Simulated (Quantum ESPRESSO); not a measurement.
# ZnS and CdS: how the bands change down the column

ZnS and CdS in one structure type (P6₃mc), both from a PBE calculation by Quantum ESPRESSO. They differ in one element alone, Zn and Cd, which stand in one column of the periodic table. Each panel has its zero at its own valence-band top.

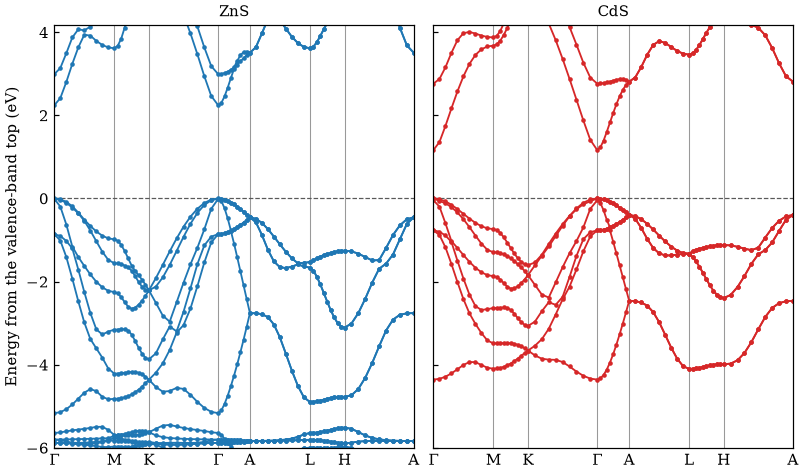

| compound | a (Å) | gap on the path (eV) | kind | valence top | conduction bottom |
| --- | --- | --- | --- | --- | --- |
| ZnS | 3.81 | 2.24 | direct | Γ | Γ |
| CdS | 4.15 | 1.16 | direct | Γ | Γ |

From ZnS to CdS the gap falls, from 2.24 to 1.16 eV. Both gaps are direct on this path. Spin–orbit coupling is left out, which matters most for the heaviest of them.

Wall times in the study that this comes from, which may hold more runs than are used here (Quantum ESPRESSO's pw.x, PBE, 4 atoms, cutoff 544.2 eV), all on 4 MPI ranks of Intel Xeon Platinum 8488C (Sapphire Rapids), shared host:

| run | formula | k-mesh | wall time |
| --- | --- | --- | --- |
| SCF | ZnS | 12×12×4 | 22 s |
| bands at fixed density | ZnS | – | 28 s |
| SCF | CdS | 6×6×4 | 8.6 s |
| bands at fixed density | CdS | – | 30 s |

Each time is that of one step. Some steps read the files of earlier runs, which need not all be listed here.

[This study's Quantum ESPRESSO runs used version 7.5.]
